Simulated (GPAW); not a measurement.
# X-ray absorption near the K edge of Cu: what the core hole does

Copper (Cu) in the cubic space group Fm3̄m, a = 3.615 Å. The absorbing Cu atom has 12 Cu at 2.56 Å as nearest neighbours. The Cu K edge was computed with LDA in GPAW, from dipole transitions into the empty bands. Each line is drawn as a Gaussian of 1.55 eV full width that widens to 3.5 eV at 25 eV.

Both curves are for the same site and scaled to the same mean over the first 20 eV, so a change of the whole doesn't show. Each counts energy from its own Fermi level.

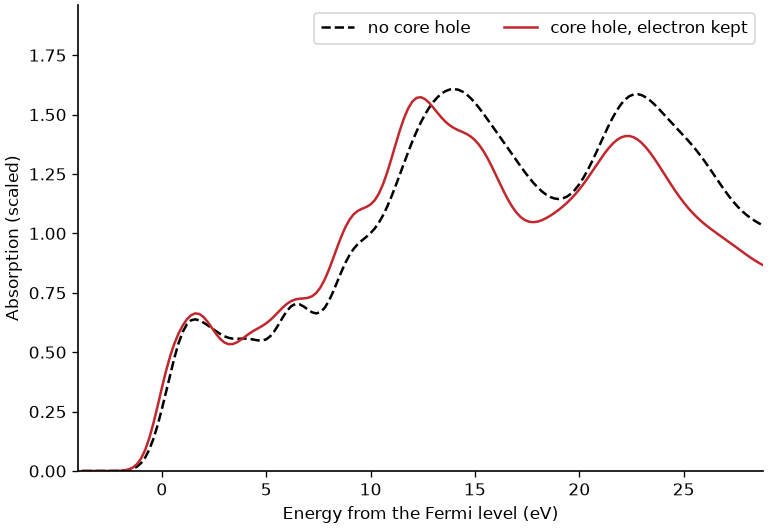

Point by point the curves differ by up to 18 % of the greatest height. With holes 5.7 Å apart the shape may not be converged with the size of the cell.

What the underlying runs cost (GPAW, LDA, Cu, cutoff 430 eV), all on 2 MPI ranks of Arm Neoverse V2, shared host:

| run | atoms | k-mesh | spectrum's k-mesh | empty bands | core hole | wall time |
| --- | --- | --- | --- | --- | --- | --- |
| SCF | 1 | 12×12×12 | – | – | – | 5.8 s |
| core-level spectrum | 1 | 16×16×16 | 12×12×12 | 10 | – | 9.5 s |
| core-level spectrum | 13 | 5×5×5 | 5×5×5 | 94 | XCH | 4.5 min |
